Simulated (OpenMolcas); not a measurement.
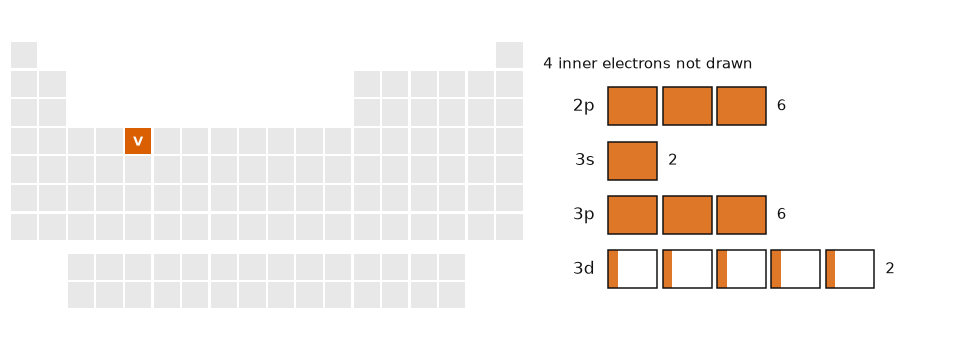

Fig. 1: Left, the place of vanadium in the periodic table; right, the outer shells of the leading configuration of the lowest level: a box for each of the 2l + 1 orbitals, shaded by the share of the shell that is filled, with the electron count at the right.

Run report: V³⁺, multiconfigurational calculation

- system: V³⁺, among 6 point charges of −2 e at 2.14 Å, octahedron (Oh), whose field is part of the energies.
- method: state-averaged SS-CASPT2, IPEA shift 0.25, imaginary shift 0.1 hartree, closed shells 3s 3p correlated, active space 2 electrons in the shell 3d, basis ANO-RCC-VTZP, DKH2 scalar Hamiltonian, spin-orbit coupling by RASSI with atomic mean-field integrals (OpenMolcas)

## The input
```
&GATEWAY
Coord
1

V 0.0 0.0 0.0
Basis=ANO-RCC-VTZP
Group=XYZ
NoMove
AngMom=0.0 0.0 0.0
AMFI
XField
3 Angstrom 0
2.140000 0.000000 0.000000 -2.000000
0.000000 2.140000 0.000000 -2.000000
0.000000 0.000000 2.140000 -2.000000
&SEWARD
&RASSCF
FileOrb=start.orb
Symmetry=1
Spin=3
nActEl=2 0 0
Inactive=3 6
Ras2=5 0
CIRoot=10 10 1
SDav=10
CIMx=300
Iter=120 100
PrWF=0.3
OrbListing=Nothing
MaxOrb=0
>>> COPY $Project.JobIph JOB001
&RASSCF
FileOrb=start.orb
Symmetry=1
Spin=1
nActEl=2 0 0
Inactive=3 6
Ras2=5 0
CIRoot=15 15 1
SDav=15
CIMx=300
Iter=120 100
PrWF=0.3
OrbListing=Nothing
MaxOrb=0
>>> COPY $Project.JobIph JOB002
&RASSI
NrOfJobIphs=2 10 15
1 2 3 4 5 6 7 8 9 10
1 2 3 4 5 6 7 8 9 10 11 12 13 14 15
IphNames
JOB001
JOB002
EJob
SpinOrbit
DIPRint=1.0
SOCoupling=1000.0
Subsets=2
Property=9
'ANGMOM' 1 'ANGMOM' 2 'ANGMOM' 3 'MLTPL  1' 1 'MLTPL  1' 2 'MLTPL  1' 3
'AMFI' 1 'AMFI' 2 'AMFI' 3
SOProperty=3
'ANGMOM' 1 'ANGMOM' 2 'ANGMOM' 3
>>> COPY JOB001 $Project.JobIph
&CASPT2
Multistate=10 1 2 3 4 5 6 7 8 9 10
NoMult
Frozen=2 3
IPEA=0.25
Imaginary=0.1
MaxIter=60
WThr=0.0 0.3 0.05
PrWF=0.5
NoMix
>>> COPY JOB002 $Project.JobIph
&CASPT2
Multistate=15 1 2 3 4 5 6 7 8 9 10 11 12 13 14 15
NoMult
Frozen=2 3
IPEA=0.25
Imaginary=0.1
MaxIter=60
WThr=0.0 0.3 0.05
PrWF=0.5
NoMix
```

The file start.orb holds starting orbitals from an earlier step. A driver script formed the levels outside the program, from RASSI's spin-orbit matrix and the CASPT2 energies (for multi-state variants, the effective Hamiltonian), averaged over the components of each term or state. The log and the time are those of the CASPT2 step.

Launched with:
```bash
OMP_NUM_THREADS=1 MOLCAS_MEM=1689 MOLCAS_PROJECT=a pymolcas a.inp > a.log  # once for each step of the input, in one work folder
```

## Output (extracts)
```
--- CASPT2 ---
Orbital specifications:
      -----------------------

      Symmetry species                           1   2
                                                ag  au
      Frozen orbitals                            2   3
      Inactive orbitals                          1   3
      Active orbitals                            5   0
      Secondary orbitals                        22  23
      Deleted orbitals                           0   0
      Number of basis functions                 30  29
Type of calculation                        SS-CASPT2
      Fock operator                              state-specific
      IPEA shift                                 0.25
      Real shift                                 0.00
      Imaginary shift                            0.10
      The input orbitals will be transformed to quasi-canonical
Reference energy:        -955.2976920889
      E2 (Non-variational):      -0.2946474745
      Shift correction:          -0.0000864066
      E2 (Variational):          -0.2947338811
      Total energy:            -955.5924259700
      Residual norm:              0.0000000497
      Reference weight:           0.95707
      Contributions to the CASPT2 correlation energy
      Active & Virtual Only:         -0.0059549963
      One Inactive Excited:          -0.1054889502
      Two Inactive Excited:          -0.1832035280
Reference energy:        -955.2976920889
      E2 (Non-variational):      -0.2945595558
      Shift correction:          -0.0000860141
      E2 (Variational):          -0.2946455699
      Total energy:            -955.5923376588
      Residual norm:              0.0000000488
      Reference weight:           0.95711
      Contributions to the CASPT2 correlation energy
      Active & Virtual Only:         -0.0059449452
      One Inactive Excited:          -0.1054401227
      Two Inactive Excited:          -0.1831744878
::    CASPT2 Root  1     Total energy:   -955.59242597
::    CASPT2 Root  2     Total energy:   -955.59233766
::    CASPT2 Root  3     Total energy:   -955.59237742
::    CASPT2 Root  4     Total energy:   -955.57858486
::    CASPT2 Root  5     Total energy:   -955.57810687
::    CASPT2 Root  6     Total energy:   -955.57965634
::    CASPT2 Root  7     Total energy:   -955.55678794
::    CASPT2 Root  8     Total energy:   -955.52012333
::    CASPT2 Root  9     Total energy:   -955.51976504
::    CASPT2 Root 10     Total energy:   -955.51990649
--- CASPT2 ---
Orbital specifications:
      -----------------------

      Symmetry species                           1   2
                                                ag  au
      Frozen orbitals                            2   3
      Inactive orbitals                          1   3
      Active orbitals                            5   0
      Secondary orbitals                        22  23
      Deleted orbitals                           0   0
      Number of basis functions                 30  29
Type of calculation                        SS-CASPT2
      Fock operator                              state-specific
      IPEA shift                                 0.25
      Real shift                                 0.00
      Imaginary shift                            0.10
      The input orbitals will be transformed to quasi-canonical
Reference energy:        -955.2315039272
      E2 (Non-variational):      -0.3088618978
      Shift correction:          -0.0001320966
      E2 (Variational):          -0.3089939944
      Total energy:            -955.5404979216
      Residual norm:              0.0000001375
      Reference weight:           0.95237
      Contributions to the CASPT2 correlation energy
      Active & Virtual Only:         -0.0142596652
      One Inactive Excited:          -0.1044814928
      Two Inactive Excited:          -0.1901207398
Reference energy:        -955.2315039272
      E2 (Non-variational):      -0.3083740693
      Shift correction:          -0.0001294322
      E2 (Variational):          -0.3085035015
      Total energy:            -955.5400074287
      Residual norm:              0.0000001319
      Reference weight:           0.95263
      Contributions to the CASPT2 correlation energy
      Active & Virtual Only:         -0.0141251001
      One Inactive Excited:          -0.1042243417
      Two Inactive Excited:          -0.1900246276
::    CASPT2 Root  1     Total energy:   -955.54049792
::    CASPT2 Root  2     Total energy:   -955.54000743
::    CASPT2 Root  3     Total energy:   -955.54039562
::    CASPT2 Root  4     Total energy:   -955.53525840
::    CASPT2 Root  5     Total energy:   -955.53530956
::    CASPT2 Root  6     Total energy:   -955.50335036
::    CASPT2 Root  7     Total energy:   -955.50336330
::    CASPT2 Root  8     Total energy:   -955.50327398
::    CASPT2 Root  9     Total energy:   -955.49148935
::    CASPT2 Root 10     Total energy:   -955.49146889
::    CASPT2 Root 11     Total energy:   -955.49146880
::    CASPT2 Root 12     Total energy:   -955.49634093
::    CASPT2 Root 13     Total energy:   -955.48633618
::    CASPT2 Root 14     Total energy:   -955.48631044
::    CASPT2 Root 15     Total energy:   -955.38360070
```

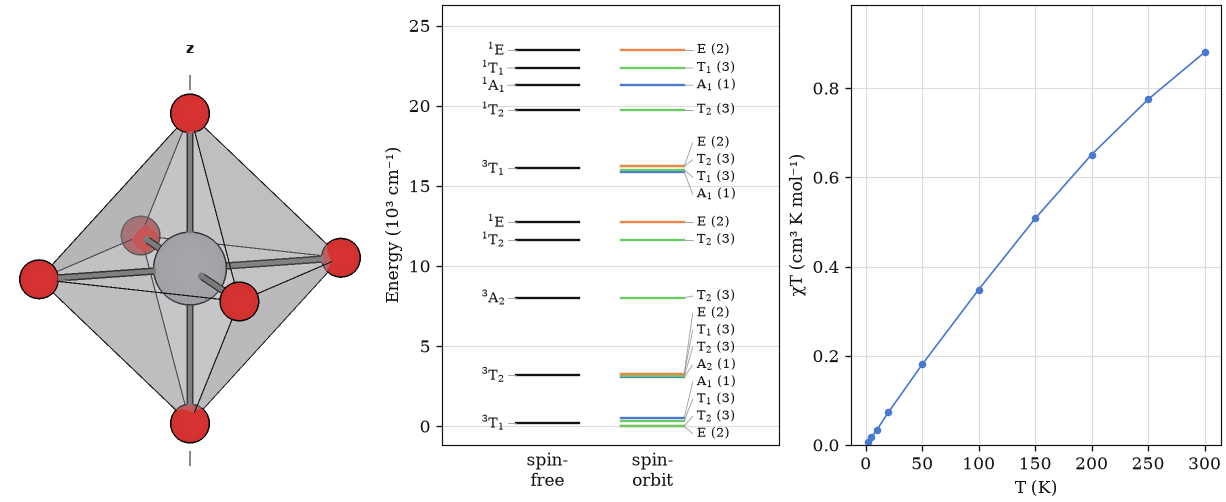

Fig. 2: V³⁺ (3d²) among 6 point charges of −2 e at 2.14 Å, arranged as: octahedron (Oh), with its levels and susceptibility. Labels give the representation in O, Td, D4 or D3 as the site allows (double group for half-integer spin) where it could be assigned and, in brackets, the degeneracy; spin-free states, where drawn, share the zero of the spin-orbit levels. Powder susceptibility by Van Vleck's formula. The ground level is E, doubly degenerate, 100 % from states of spin multiplicity 3. Its principal g values are all close to zero. The next level lies at 27 cm⁻¹ (T₂). The lowest spin-free state is ³T₁, from the free-ion F term; of the same spin there follow at 2,980 cm⁻¹ (³T₂), 7,810 cm⁻¹ (³A₂) and 15,900 cm⁻¹ (³T₁) above it. χT is 0.00672 cm³ K mol⁻¹ at 2 K and 0.880 at 300 K, an effective moment of 2.65 μB.

## Results in brief

| quantity | value |
| --- | --- |
| outcome | converged; degenerate states are split by up to 340 cm⁻¹ |
| energy of the lowest spin-free term | −955.59238 hartree |
| energy of the lowest spin-orbit level | −955.59329 hartree |
| CASPT2 correlation energy | −0.2947 hartree |
| largest spread among components of a term | 340.1 cm⁻¹ |
| lowest reference weight | 0.943 |
| hardware | 1 thread of Arm Neoverse V1, 24 GiB of memory available, shared host |
| wall time | 3.2 s |

## Remarks

The components of ³T2, which symmetry makes degenerate, are split by 340 cm⁻¹ in CASPT2, and those of 2 more by over 50 cm⁻¹. This is an artefact; the levels of such states rest on averages and are uncertain by about as much. To bear in mind: point charges lack covalency, field too small at true ligand charges.
